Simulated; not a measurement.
# C_N (+1) in a 54-atom cell of GaN (F-43m), part 2 of 2

Wanted: the geometry of C_N at charge +1 in GaN (F-43m), and the states that it brings. We take a cell of 54 host atoms with 1 N taken out and 1 C put in.

Plane-wave PAW DFT, r2SCAN; relaxation and single points of a defect supercell at fixed charge in a uniform background.

So far: The starting structure; Geometry, r2SCAN.

## (3) Levels and charges at this geometry

Level of this step: plane-wave PAW DFT, r2SCAN; single point of a charged defect supercell on the structure relaxed with r2SCAN; PAW set soft_1.

This run also reports how far each state near the gap is spread, and the spin density at the nuclei.

qp1_M2.point/input.yaml reads:

```yaml
crystal:
  checkpoint: "../qp1_M2.relax.run"
  host: checkpoint
total_charge: 1
basis:
  ecutwfc: 500
  xc_grid: 2
hamiltonian:
  xc: r2scan
  pseudopotentials: { kind: paw, paw: { folder: soft_1 } }
kpoints:
  mp_grid: { grid: [2, 2, 2], shift: [0.5, 0.5, 0.5] }
magnetization:
  spin_polarized: true
  initial_magnetization: 2
  spin_locking: { lock_magnetization: hard }
scf:
  occupations: { method: fermi_dirac, width: 0.01 }
  max_iter: 60
output:
  forces: true
  eigenvalues: true
  charged_corrections:
    epsilon: 6.0
    static_epsilon: 10.56
    defect_position: [0.416667, 0.416667, 0.416667]
  eigenstates: { localisation: true }
  populations: true
  efg: {}
  band_densities: [{ bands: [v1, v1] }, { bands: [c1, c1] }]
  write_density: true
  write_potential: true
  volumetric_format: npy
checkpoint:
  read: "../qp1_M2.relax.run"
  write: "../qp1_M2.point.run"
  compress: false
  write_wavefunctions: false
  write_every: 100000
```

The run is started by

```
> dft run input.yaml --threads 4 --pin off --max-ram 15073MiB --backend cpu --events-out ev --progress --plain --runs-dir out
```

Numbers of over 12 decimals in the logs are rounded to 6 here.

Output:

```text
[...]
crystal.checkpoint: the structure is that of <dir>, a `relax` run, at its step 4: its result, under r2scan at a charge of 1 e; 54 atoms read, 0 with a starting moment; crystal.structure_sha256 for this input is
[...]
Crystal: 54 atoms, lattice volume = 614.353 Å³
Basis set: ecut = 500 eV, 15593 PW (Γ), exchange–correlation on 144×144×144 points (8 copies of the dense FFT grid, shifted against one another)
Bands: 297, of which v1, the nominal top of the filled ones, is band 242 counted from 1 (241 counted from 0)
Symmetry: 1 space group operations
[...]
k-points: 4 of 8 (time reversal used)
[...]
Stability of the state it starts from, as read at its close in the collinear treatment: not read, because the mixer in use, unlike msr1, does not test its closes by its own steps (another_mixer); its run was given moments
Starting moments: Σ|m| = 2 μB on 54 of 54 sites; this step starts from the density that it was given
[...]
SCF iter   2: F=-112634.701995 eV  HF=-112634.701995 eV  |F-HF|=8.96e-9  |Δ(HF+E_count)|=   8.88e-9  Δρ=5.26e-7 (↑5.26e-7 ↓5.26e-7)  dr2=4.28e-9  dr2_τ=2.27e-11  dr2_m=9.04e-12  M=2.000 μB ∫|m|=2.302 μB  ethr=1.55e-12  ⟨swp⟩=5.0  Hψ=10151  notcnv=0
SCF 1 converged in 2 iterations: F = -112634.701995 eV  dr2 = 4.28e-9
[...]
this state was not tested for a lower state beside it, because the mixer in use, unlike msr1, does not test its closes by its own steps (another_mixer; see scf.mixing.algorithm and scf.lower_state_search)
SCF converged after 2 iterations
Magnetization: 2.0000 μB (243.0000 up, 241.0000 down)
Absolute magnetization: 2.3016 μB (∫|ρ↑−ρ↓|, with the PAW one-centre terms)
[...]
Per-site moments (μB) at R_I (Å): [(0.0001711, 0.802886), (0.017867, 0.801066), (0.00328836, 0.801058), [... 51 left out ...]
Free energy (F): -112634.701995 eV
[...]
Internal energy: -112634.701990 eV  (E = F + TS)
E sigma→0 (E₀):  -112634.701993 eV
Entropy (-TS):   -0.000005 eV (-0.000 meV/atom)
Fermi energy:    9.434722 (↑ 10.852243, ↓ 9.402584) eV
[...]
--- Forces (eV/Å), atoms counted from 1 ---
  atom   1  Ga     0.00075137    -0.00334851     0.00225680
  atom   2  N     -0.00026786     0.00188125    -0.00353962
  [... 7 atoms left out ...]
  atom  10  N      0.00634220    -0.00193516    -0.00019728
  [... 1 atom left out ...]
  atom  12  N      0.00202661     0.00183794    -0.00257271
  [... 9 atoms left out ...]
  atom  22  N     -0.00059358    -0.00572742    -0.00167319
  [... 1 atom left out ...]
  atom  24  N     -0.00075521     0.00831379    -0.00422326
  [... 2 atoms left out ...]
  atom  27  Ga    -0.01231344     0.00136992    -0.01004574
  atom  28  C      0.01932111     0.00482323    -0.00014744
  atom  29  Ga    -0.00296027    -0.01438094    -0.00057065
  atom  30  N      0.00683667     0.00751406    -0.00387269
  [... 2 atoms left out ...]
  atom  33  Ga    -0.00060996     0.00636360     0.00211482
  [... 11 atoms left out ...]
  atom  45  Ga    -0.00618165    -0.00613966     0.01118278
  [... 9 atoms left out ...]
  max |Σ_I F_I| component: 7.96e-3 eV/Å
--- PAW observables at the nuclei: V_zz in 10²¹ V/m², potentials from the cell's mean, atoms counted from 1 ---
  [... 18 lines on atoms farther from the defect left out ...]
  atom  10  N  V_zz =    +0.707225   η = 0.7197   by run symmetry: allowed
            electrostatic potential = -517.694153 V   contact ρ = 1412.627426 e/Å³   contact ρ_s (e/Å³): all electrons +0.076760, valence +0.178523
  [... 2 lines on atoms farther from the defect left out ...]
  atom  12  N  V_zz =    +0.771152   η = 0.5865   by run symmetry: allowed
[...]
atom  22  N  V_zz =    +0.730677   η = 0.7061   by run symmetry: allowed
[...]
atom  24  N  V_zz =    +0.767030   η = 0.5891   by run symmetry: allowed
[...]
atom  27  Ga V_zz =    +1.419413   η = 0.0670   by run symmetry: allowed
[...]
atom  28  C  V_zz =    +0.570879   η = 0.0447   by run symmetry: allowed
[...]
atom  29  Ga V_zz =    -0.223913   η = 0.7570   by run symmetry: allowed
[...]
atom  30  N  V_zz =    +0.699887   η = 0.7002   by run symmetry: allowed
[...]
atom  33  Ga V_zz =    +0.202994   η = 0.6686   by run symmetry: allowed
[...]
atom  45  Ga V_zz =    -0.307616   η = 0.5472   by run symmetry: allowed
[...]
--- Charged-cell corrections in eV (Makov–Payne, q = +1.000 e, ε = 6.000 of the electrons, 10.560 with the ions) ---
[...]
E_corr1          = +0.407697  (monopole, q²α_M/2εL)
  F Makov-Payne    = n/a  (the rows are of the electrons' constant alone; dft place-levels tells what screens the charge)
[...]
--- Band table (eV; the first three rows and the last of 8) ---
[...]
[... further k-points left out ...]
--- Löwdin populations: 54 sites ---
  site symbol       q [e]    m [muB]
     0     Ga     12.1482    -0.0011
     1      N      5.7912     0.0236
  [... 7 atoms left out ...]
     9      N      5.7739     0.0912
  [... 1 atom left out ...]
    11      N      5.7722     0.0971
  [... 9 atoms left out ...]
    21      N      5.7735     0.0927
  [... 1 atom left out ...]
    23      N      5.7723     0.0970
  [... 2 atoms left out ...]
    26     Ga     12.1930     0.0006
    27      C      4.6816     0.7736
    28     Ga     12.1994    -0.0114
    29      N      5.7735     0.0923
  [... 2 atoms left out ...]
    32     Ga     12.1994    -0.0113
  [... 11 atoms left out ...]
    44     Ga     12.1997    -0.0118
  [... 9 atoms left out ...]
  spilling = 0.001592 (of n_electrons = 484.000000)
--- Band densities, each state counted as filled ---
  window                                       electrons  max residual (eV)  cut levels
  bands: [v1, v1]                    1.000000 + 1.000000             2.3e-5           1
  bands: [c1, c1]                    1.000000 + 1.000000             2.0e-5           1
```

It took 2.1 min on 4 threads of Arm Neoverse V1, shared host; peak memory 4.9 GiB; 7.9 min of CPU time.

From eigenstates.tsv, first k-point; energies on the run's zero. The participation number counts the atoms that a state is spread over, of 54; bands count from 0.

```
spin  band  energy (eV)  occupation  participation  largest share on  share
down   235        8.662        1.00           32.0               N12   0.05
down   236        8.803        1.00           30.9               N18   0.06
down   237        8.804        1.00           30.9               N54   0.05
down   238        9.148        1.00           27.0               C28   0.07
down   239        9.149        1.00           27.0               C28   0.07
down   240        9.310        1.00            6.8               C28   0.34
down   241        9.728        0.00           10.3               C28   0.25
down   242        9.731        0.00           10.2               C28   0.25
down   243       12.395        0.00           52.9                N2   0.02
down   244       14.095        0.00           52.9                N2   0.03
down   245       14.113        0.00           50.7              Ga33   0.03
  up   237        8.689        1.00           28.6               N50   0.07
  up   238        8.728        1.00           12.7               C28   0.22
  up   239        8.947        1.00           25.3               C28   0.12
  up   240        8.948        1.00           25.3               C28   0.12
  up   241        9.367        1.00           31.0               C28   0.08
  up   242        9.367        1.00           31.0               C28   0.09
  up   243       12.330        0.00           53.1                N2   0.02
  up   244       14.047        0.00           52.9              Ga27   0.03
  up   245       14.096        0.00           50.6              Ga33   0.03
  up   246       14.097        0.00           50.6               Ga7   0.03
  up   247       14.159        0.00           50.2              Ga53   0.03
```

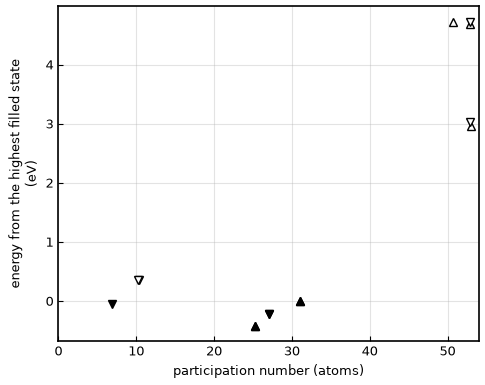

States next to the filling edge at the first k-point: energy against spread. Filled marks are occupied, open marks empty; triangles up and down are the spins.

Under r2SCAN at the first k-point of a 2×2×2 shifted mesh, the highest filled state is spin up, spread over 31 of 54 atoms, and the lowest empty one, 0.36 eV above it, is spin down, spread over 10 of 54 atoms.

Valence electrons by atom (Löwdin), nearest atoms first, with the excess over far atoms of the same element, which can also hold differences between inequivalent host sites (the log counts sites from 0):

```csv
atom,distance from the centre (Å),electrons,excess
C28,0.01,4.682,-
Ga29,1.99,12.199,0.050
Ga27,1.99,12.193,0.044
Ga33,2.00,12.199,0.050
Ga45,2.00,12.200,0.050
N22,3.18,5.773,-0.019
N10,3.18,5.774,-0.018
N12,3.19,5.772,-0.020
```

The largest moments in the atoms' spheres: C28 0.49, N44 0.08, N32 0.07, N12 0.07, N40 0.07, N24 0.07 μB.

Isotropic hyperfine couplings from the contact spin densities (Fermi contact term with core polarisation, no dipolar part), the largest:

| atom | isotope | distance from the centre (Å) | contact spin density (e/Å³) | A (MHz) |
| --- | --- | --- | --- | --- |
| Ga45 | 69Ga | 2.00 | -1.31 | -104.1 |
| Ga33 | 69Ga | 2.00 | -1.30 | -103.9 |
| Ga29 | 69Ga | 1.99 | -1.30 | -103.9 |
| Ga27 | 69Ga | 1.99 | -1.18 | -94.0 |
| Ga7 | 69Ga | 4.90 | -0.511 | -40.7 |
| Ga3 | 69Ga | 4.91 | -0.510 | -40.7 |
| Ga19 | 69Ga | 4.90 | -0.510 | -40.7 |
| C28 | 13C | 0.01 | 0.470 | 39.2 |
| Ga21 | 69Ga | 4.90 | -0.405 | -32.3 |
| Ga25 | 69Ga | 4.90 | -0.404 | -32.2 |

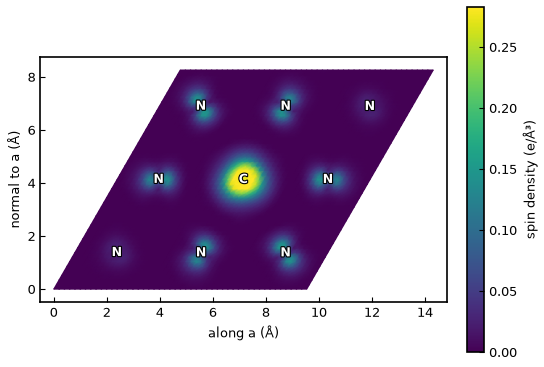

Spin density in the ac plane at fractional y = 0.417, through the centre, with atoms of N and C within 0.45 Å of it.

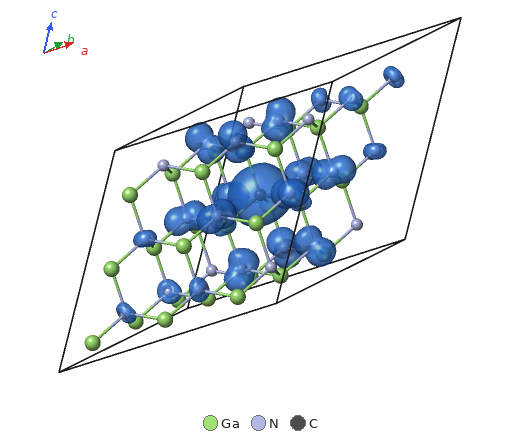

Surface of spin density = 0.014 e/Å³, which holds about 70 % of the integral of its size.

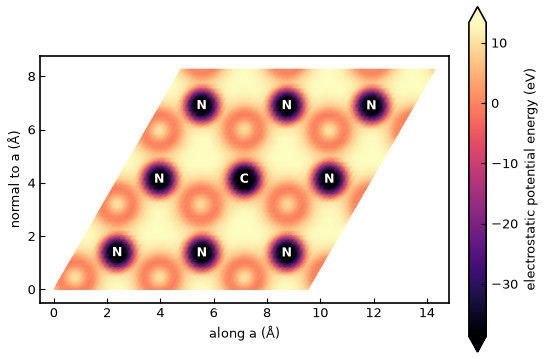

Electrostatic potential energy in the ac plane at fractional y = 0.417, through the centre, with atoms of N and C within 0.45 Å of it. With pseudopotentials it is smooth inside the atoms' cores, unlike the true potential.

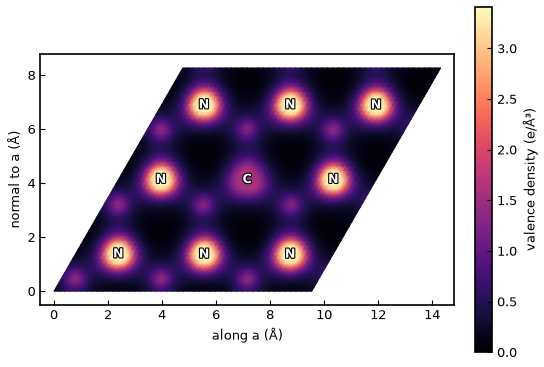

Valence density in the ac plane at fractional y = 0.417, through the centre, with atoms of N and C within 0.45 Å of it. It is the smooth field of the valence electrons, not physical close to the nuclei.

From the caveats of place-levels on the r2SCAN run of this state at a 2×2×2 shifted mesh, each cut to its opening words:

- charge +1 (2 μB): it parts from the run at its places by a charge that spreads by about 1.4 Å along one vector (1.3 Å or more is wide), by its potential at epsilon 6, taken for [...]
- charge +1 (2 μB): a band-filling correction moves a carrier to the host's band edge, which changes its energy by -0.017 eV
- charge +1 (2 μB): its alignment with the host at atomic sites is doubtful: the mean over the far sites moves by -0.1070 eV from their farther parts to their nearer, more than [...]
- charge +1 (2 μB): flagged: stability check not made

## (4) Summary of results

```json
{"charge": "+1", "total moment": "2.00 μB, locked in the input", "energy gained in the first finished relaxation of this state as set up": "1.32 eV, from the randomly displaced start", "largest displacement from the ideal sites": "0.05 Å", "neighbours of C28": "Ga 1.99, Ga 1.99, Ga 1.99, Ga 2.00, N 3.18, N 3.18, N 3.19, N 3.19, N 3.19, N 3.19, N 3.19, N 3.19, N 3.19, N 3.19 Å", "move of C28 off its site": "0.01 Å", "highest filled state at the first k-point": "spin up, spread over 31 of 54 atoms", "lowest empty state at the first k-point": "0.36 eV above it, spin down, spread over 10 of 54 atoms", "largest moment in an atom's sphere": "0.49 μB on C28"}
```

In words: At charge +1 the cell relaxes by 1.32 eV from its start (a figure that depends in part on that start) in its first finished relaxation; after the last one (r2SCAN) atoms stand up to 0.05 Å from the ideal sites; at the first k-point the highest filled state is spread over 31 of 54 atoms and the lowest empty one lies 0.36 eV above it. place-levels (r2SCAN) holds charge +1 at 2 μB (lowest) and 0 μB (0.01 eV over the lowest), and puts (+1/0) at -0.08 eV (with band filling) above the valence top, with a gap of 2.17 eV. The energy fell by 1.322 eV from the randomly displaced start; against the sites as typed, Ga27 ends farthest off, by 0.05 Å, once the mean shift is taken out. Against a neutral run at the same places, place-levels reads the difference in charge as wide (1.39 Å where it is widest against the cell, wide from 1.35 Å); the carrier so read can be that of either run. Under r2SCAN at a 2×2×2 shifted mesh, the place-levels run that reads this state adds a band-filling term of -0.02 eV, which it does where it finds carriers beyond a band edge of the host. Limits: r2SCAN makes the gap too small and tends to spread out bound carriers.

[Logs are printed without paths, hosts, clocks, repeated set-up lines and the standing remarks that a program may print on its own settings, such as how far it seeks lower states.]

[Hosts, paths, dates, database ids (printed as entryN), source tags and the programs' standing remarks are cut or masked in the printed files.]

[A defect's name tells the site on which it was built; relaxed atoms can leave that site.]

[For some hosts the program warned that the k-mesh of the response run may be too coarse for force constants and the static dielectric constant; such warnings are not shown here.]
